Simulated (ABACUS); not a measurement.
# Band-structure run of CsPbBr₃ (part 1 of 2)

System: CsPbBr₃ (Pm-3m, 5 atoms in the cell).
Method: Kohn-Sham DFT of a periodic cell, LDA, PseudoDojo NC SR 0.4.1 LDA standard, no spin polarisation (ABACUS 3.10.1).

The structure derives from an entry of the Crystallography Open Database. It belongs to a series of runs on one base structure; here: bands on the converged density.

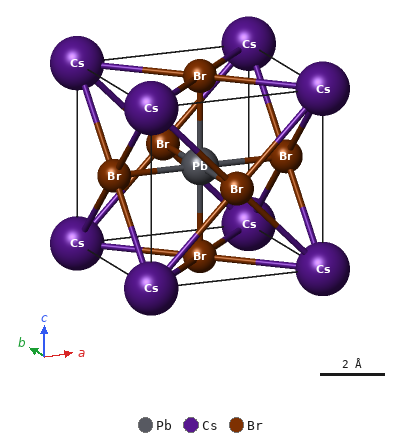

The structure as given in the input (ball-and-stick view of the cell of the calculation, seen slightly off an axis). An atom can appear more than once, as a periodic image.

**Input**
```
INPUT_PARAMETERS
suffix              CsPbBr3
calculation         nscf
basis_type          pw
pseudo_dir          ./
symmetry            -1
dft_functional      pz
ecutwfc             57.0
pseudo_rcut         7
nspin               1
nbands              33
ks_solver           dav
smearing_method     fd
smearing_sigma      0.00367493
scf_thr             1e-08
scf_nmax            100
mixing_type         broyden
mixing_beta         0.7
init_chg            file
pw_diag_thr         1e-07
out_band            1
kpar                4
```

**File STRU**
```
ATOMIC_SPECIES
Pb 207.2000 Pb.upf
Cs 132.9055 Cs.upf
Br 79.9040 Br.upf

LATTICE_CONSTANT
1.8897261246

LATTICE_VECTORS
5.8700000000 0.0000000000 0.0000000000
0.0000000000 5.8700000000 0.0000000000
0.0000000000 0.0000000000 5.8700000000

ATOMIC_POSITIONS
Direct

Pb
0.0
1
0.5000000000 0.5000000000 0.5000000000 1 1 1

Cs
0.0
1
0.0000000000 0.0000000000 0.0000000000 1 1 1

Br
0.0
3
0.5000000000 0.5000000000 0.0000000000 1 1 1
0.5000000000 0.0000000000 0.5000000000 1 1 1
0.0000000000 0.5000000000 0.5000000000 1 1 1
```

**File KPT**
```
K_POINTS
8
Line
0.00000000 0.00000000 0.00000000 6 // G
0.00000000 0.50000000 0.00000000 6 // X
0.50000000 0.50000000 0.00000000 6 // M
0.00000000 0.00000000 0.00000000 6 // G
0.50000000 0.50000000 0.50000000 6 // R
0.00000000 0.50000000 0.00000000 1 // X
0.50000000 0.50000000 0.00000000 6 // M
0.50000000 0.50000000 0.50000000 1 // R
```

Launch command:
```bash
OMP_NUM_THREADS=1 mpirun -np 4 abacus > log
```

**The program's output**
```
ABACUS v3.10.1

               Atomic-orbital Based Ab-initio Computation at UStc

 ------------------------------------------------------------------------------------

 READING GENERAL INFORMATION
                           global_out_dir = OUT.CsPbBr3/
                           global_in_card = INPUT
                               pseudo_dir = ./
                              orbital_dir =
                                    DSIZE = 4
                                    GSIZE = 1

 READING UNITCELL INFORMATION
                                    ntype = 3
                  lattice constant (Bohr) = 1.88973
              lattice constant (Angstrom) = 1

 READING ATOM TYPE 1
                               atom label = Pb
                      L=0, number of zeta = 1
                      L=1, number of zeta = 1
                      L=2, number of zeta = 1
             number of atom for this type = 1

 READING ATOM TYPE 2
                               atom label = Cs
                      L=0, number of zeta = 1
                      L=1, number of zeta = 1
                      L=2, number of zeta = 1
             number of atom for this type = 1

 READING ATOM TYPE 3
                               atom label = Br
                      L=0, number of zeta = 1
                      L=1, number of zeta = 1
                      L=2, number of zeta = 1
             number of atom for this type = 3

                        TOTAL ATOM NUMBER = 5
DIRECT COORDINATES
    atom                   x                   y                   z     mag                  vx                  vy                  vz
taud_Pb1            0.5000000000        0.5000000000        0.5000000000  0.0000        0.0000000000        0.0000000000        0.0000000000
taud_Cs1            0.0000000000        0.0000000000        0.0000000000  0.0000        0.0000000000        0.0000000000        0.0000000000
taud_Br1            0.5000000000        0.5000000000        0.0000000000  0.0000        0.0000000000        0.0000000000        0.0000000000
taud_Br2            0.5000000000        0.0000000000        0.5000000000  0.0000        0.0000000000        0.0000000000        0.0000000000
taud_Br3            0.0000000000        0.5000000000        0.5000000000  0.0000        0.0000000000        0.0000000000        0.0000000000

                          Volume (Bohr^3) = 1364.93
                             Volume (A^3) = 202.262

 Lattice vectors: (Cartesian coordinate: in unit of a_0)
                +5.87                  +0                  +0
                   +0               +5.87                  +0
                   +0                  +0               +5.87
 Reciprocal vectors: (Cartesian coordinate: in unit of 2 pi/a_0)
            +0.170358                  -0                  +0
                   -0           +0.170358                  -0
                   +0                  -0           +0.170358
 The esolver type has been set to : ksdft_pw

                PAO radial cut off (Bohr) = 7

 Read in pseudopotential file is Pb.upf
                     pseudopotential type = NC
          exchange-correlation functional = SLAPWNOGXNOGC
                 nonlocal core correction = 1
                        valence electrons = 14
                                     lmax = 2
                           number of zeta = 3
                     number of projectors = 6
                           L of projector = 0
                           L of projector = 0
                           L of projector = 1
                           L of projector = 1
                           L of projector = 2
                           L of projector = 2
 XC functional updated to : pz
          exchange-correlation functional = PZ
                PAO radial cut off (Bohr) = 7

 Read in pseudopotential file is Cs.upf
                     pseudopotential type = NC
          exchange-correlation functional = SLA PW NOGXNOGC
                 nonlocal core correction = 1
                        valence electrons = 9
                                     lmax = 3
                           number of zeta = 3
                     number of projectors = 8
                           L of projector = 0
                           L of projector = 0
                           L of projector = 1
                           L of projector = 1
                           L of projector = 2
                           L of projector = 2
                           L of projector = 3
                           L of projector = 3
 XC functional updated to : pz
          exchange-correlation functional = PZ
                PAO radial cut off (Bohr) = 7

 Read in pseudopotential file is Br.upf
                     pseudopotential type = NC
          exchange-correlation functional = SLAPWNOGXNOGC
                 nonlocal core correction = 1
                        valence electrons = 7
                                     lmax = 2
                           number of zeta = 2
                     number of projectors = 6
                           L of projector = 0
                           L of projector = 0
                           L of projector = 1
                           L of projector = 1
                           L of projector = 2
                           L of projector = 2
 XC functional updated to : pz
          exchange-correlation functional = PZ
     initial pseudo atomic orbital number = 26

 SETUP THE ELECTRONS NUMBER
            electron number of element Pb = 14
      total electron number of element Pb = 14
            electron number of element Cs = 9
      total electron number of element Cs = 9
            electron number of element Br = 7
      total electron number of element Br = 21
            AUTOSET number of electrons:  = 44
                           occupied bands = 22
                                   NBANDS = 33
                                   NLOCAL = 45

%%%%%%%%%%%%%%%%%%%%%%%%%%%%%%%%%%%%%%%%%%%%%%%%%%%%%%%%%%%%%%%%%%%%%%%%%%%%%%%%%%%%%%%%%%%%%%%%%%%%%%%%%%
 Warning: the number of valence electrons in pseudopotential > 4 for Pb: [Xe] 4f14 5d10 6s2 6p2
 Warning: the number of valence electrons in pseudopotential > 1 for Cs: [Xe] 6s1
 Pseudopotentials with additional electrons can yield (more) accurate outcomes, but may be less efficient.
 If you're confident that your chosen pseudopotential is appropriate, you can safely ignore this warning.
%%%%%%%%%%%%%%%%%%%%%%%%%%%%%%%%%%%%%%%%%%%%%%%%%%%%%%%%%%%%%%%%%%%%%%%%%%%%%%%%%%%%%%%%%%%%%%%%%%%%%%%%%%

 SETUP THE PLANE WAVE BASIS
 energy cutoff for charge/potential (unit:Ry) = 228
            fft grid for charge/potential = [ 54, 54, 54 ]
                        fft grid division = [ 1, 1, 1 ]
        big fft grid for charge/potential = [ 54, 54, 54 ]
                                     nbxx = 157464
                                     nrxx = 157464

 SETUP PLANE WAVES FOR CHARGE/POTENTIAL
                    number of plane waves = 79501
                         number of sticks = 2233

 PARALLEL PW FOR CHARGE/POTENTIAL
     PROC   COLUMNS(POT)             PW
        1           2233          79501
 --------------- sum -------------------
        1           2233          79501
                            number of |g| = 595
                                  max |g| = 20.6055
                                  min |g| = 0

----------- Double Check Mixing Parameters Begin ------------
mixing_type: broyden
mixing_beta: 0.7
mixing_gg0: 1
mixing_gg0_min: 0.1
mixing_ndim: 8
----------- Double Check Mixing Parameters End ------------

 SETUP K-POINTS
                                    nspin = 1
                                   nkstot = 38
K-POINTS DIRECT COORDINATES
 KPOINTS    DIRECT_X    DIRECT_Y    DIRECT_Z  WEIGHT
       1  0.00000000  0.00000000  0.00000000  1.0000
       2  0.00000000  0.08333333  0.00000000  1.0000
       3  0.00000000  0.16666667  0.00000000  1.0000
       4  0.00000000  0.25000000  0.00000000  1.0000
       5  0.00000000  0.33333333  0.00000000  1.0000
       6  0.00000000  0.41666667  0.00000000  1.0000
       7  0.00000000  0.50000000  0.00000000  1.0000
       8  0.08333333  0.50000000  0.00000000  1.0000
       9  0.16666667  0.50000000  0.00000000  1.0000
      10  0.25000000  0.50000000  0.00000000  1.0000
      11  0.33333333  0.50000000  0.00000000  1.0000
      12  0.41666667  0.50000000  0.00000000  1.0000
      13  0.50000000  0.50000000  0.00000000  1.0000
      14  0.41666667  0.41666667  0.00000000  1.0000
      15  0.33333333  0.33333333  0.00000000  1.0000
      16  0.25000000  0.25000000  0.00000000  1.0000
      17  0.16666667  0.16666667  0.00000000  1.0000
      18  0.08333333  0.08333333  0.00000000  1.0000
      19  0.00000000  0.00000000  0.00000000  1.0000
      20  0.08333333  0.08333333  0.08333333  1.0000
      21  0.16666667  0.16666667  0.16666667  1.0000
      22  0.25000000  0.25000000  0.25000000  1.0000
      23  0.33333333  0.33333333  0.33333333  1.0000
      24  0.41666667  0.41666667  0.41666667  1.0000
      25  0.50000000  0.50000000  0.50000000  1.0000
      26  0.41666667  0.50000000  0.41666667  1.0000
      27  0.33333333  0.50000000  0.33333333  1.0000
      28  0.25000000  0.50000000  0.25000000  1.0000
      29  0.16666667  0.50000000  0.16666667  1.0000
      30  0.08333333  0.50000000  0.08333333  1.0000
[... 8 further k points ...]

           k-point number in this process = 10
       minimum distributed K point number = 9

[... K-POINTS CARTESIAN COORDINATES: 10 rows ...]

[... K-POINTS DIRECT COORDINATES: 10 rows ...]

 SETUP PLANE WAVES FOR WAVE FUNCTIONS
     energy cutoff for wavefunc (unit:Ry) = 57
              fft grid for wave functions = [ 54, 54, 54 ]
                    number of plane waves = 11075
                         number of sticks = 593

 PARALLEL PW FOR WAVE FUNCTIONS
     PROC   COLUMNS(POT)             PW
        1            593          11075
 --------------- sum -------------------
        1            593          11075

 SETUP NONLOCAL PSEUDOPOTENTIALS IN PLANE WAVE BASIS
 Pb non-local projectors:
 projector 1 L=0
 projector 2 L=0
 projector 3 L=1
 projector 4 L=1
 projector 5 L=2
 projector 6 L=2
 Cs non-local projectors:
 projector 1 L=0
 projector 2 L=0
 projector 3 L=1
 projector 4 L=1
 projector 5 L=2
 projector 6 L=2
 projector 7 L=3
 projector 8 L=3
 Br non-local projectors:
 projector 1 L=0
 projector 2 L=0
 projector 3 L=1
 projector 4 L=1
 projector 5 L=2
 projector 6 L=2
      TOTAL NUMBER OF NONLOCAL PROJECTORS = 104

 Init Non-Local PseudoPotential table :
 Init Non-Local-Pseudopotential done.

                                     npwx = 9942

 Make real space PAO into reciprocal space.
       max mesh points in Pseudopotential = 701
     dq(describe PAO in reciprocal space) = 0.01
                                    max q = 910

 number of pseudo atomic orbitals for Pb is 3
WARNING: norm of atomic wavefunction # 2 of atomic type Pb is 0.999898, renormalized
WARNING: norm of atomic wavefunction # 3 of atomic type Pb is 0.991378, renormalized

 number of pseudo atomic orbitals for Cs is 3
WARNING: norm of atomic wavefunction # 2 of atomic type Cs is 0.999958, renormalized
WARNING: norm of atomic wavefunction # 3 of atomic type Cs is 0.887729, renormalized

 number of pseudo atomic orbitals for Br is 2
WARNING: norm of atomic wavefunction # 1 of atomic type Br is 0.999998, renormalized
WARNING: norm of atomic wavefunction # 2 of atomic type Br is 0.999802, renormalized

 -------------------------------------------
 NONSELF-CONSISTENT
 -------------------------------------------
                                 init_chg = file
 try to read charge from file
 Read in the charge density: OUT.CsPbBr3//CsPbBr3-CHARGE-DENSITY.restart
```
